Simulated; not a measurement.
# Structure of Sr₂SnO₄

Sr₂SnO₄ (space group I4/mmm, No. 139), with a = 4.114 Å and c = 12.668 Å. Cell and atoms were relaxed with PBE.

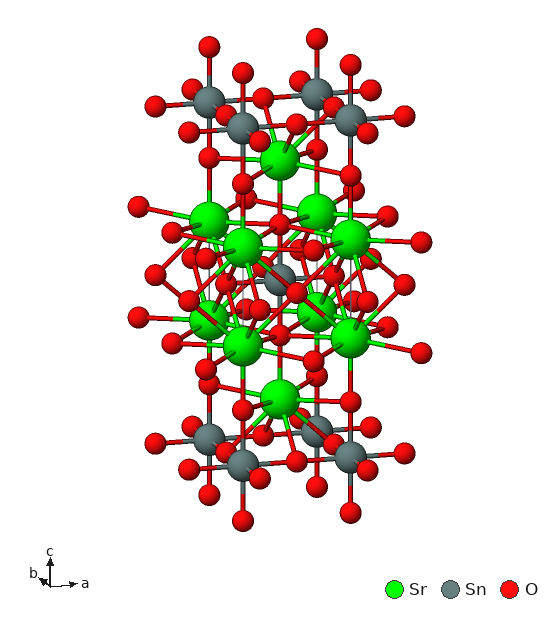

Atoms beyond the cell are drawn where they complete the neighbours of those inside.

**How many O atoms surround each Sr, and how far away?** Nine O, one at 2.40 Å and eight at 2.77–2.92 Å.

**By how many O atoms is Sn surrounded, and in which shape?** Six O, at the corners of an octahedron, 2.06–2.08 Å away.

Run time: 20 s on 8 threads of Arm Neoverse V1, shared host (cell relaxation, PBE, Sr2SnO4, 7 atoms, k-mesh 8×8×8, cutoff 420 eV).
